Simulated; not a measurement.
# Bilayer ScHCl: where in the zone the states lie

Two sheets of ScHCl, cut from the crystal (space group R3̄m), with relaxed atoms (a = 3.495 Å in the plane). Each panel shows, at one energy, how strongly the states near the upper side of the sheet fill the zone, whose edge is drawn. Computed with PBEsol (a plane-wave cutoff of 420 eV and 12 × 12 × 1 k-points). Energies count from the Fermi level.

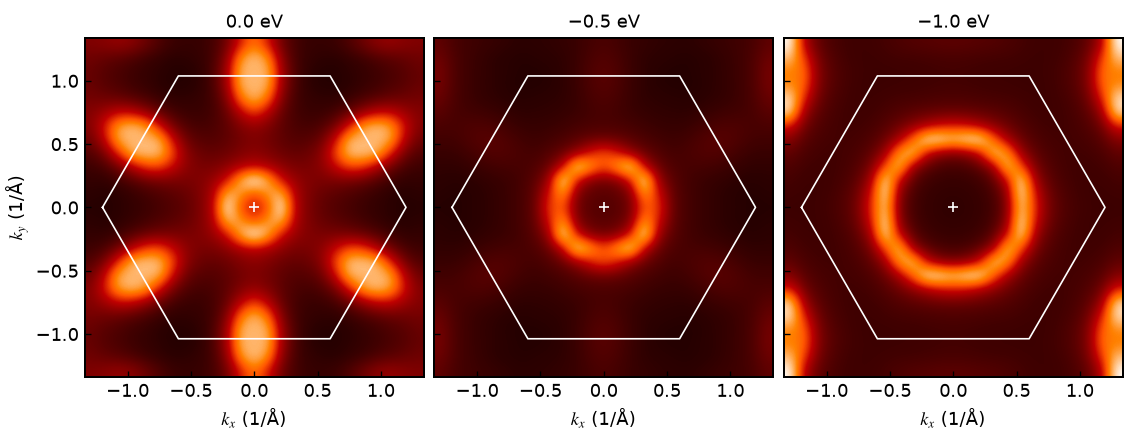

The weight is largest 0.2 1/Å from Γ for 0.0 eV, 0.4 1/Å from Γ for −0.5 eV and 0.5 1/Å from Γ for −1.0 eV.

The maps come from a grid 0.11 1/Å apart, with levels 300 meV wide and colours smoothed between the points, so contours are blurred, and faint weight can be the tail of states at nearby energies. Bright means much weight, and each panel has its own colour scale. Whether ScHCl takes this crystal structure at room conditions isn't tested here. Spin–orbit coupling is left out.

What the underlying runs cost (PBEsol, ScHCl, 12 atoms, k-mesh 12×12×1, cutoff 420 eV), all on 4 threads of Intel Xeon Platinum 8488C (Sapphire Rapids), shared host:

| run | wall time |
| --- | --- |
| SCF, states at listed k-points, fields at the nuclei and DOS | 9.2 s |
| SCF and states at listed k-points | 23 s |
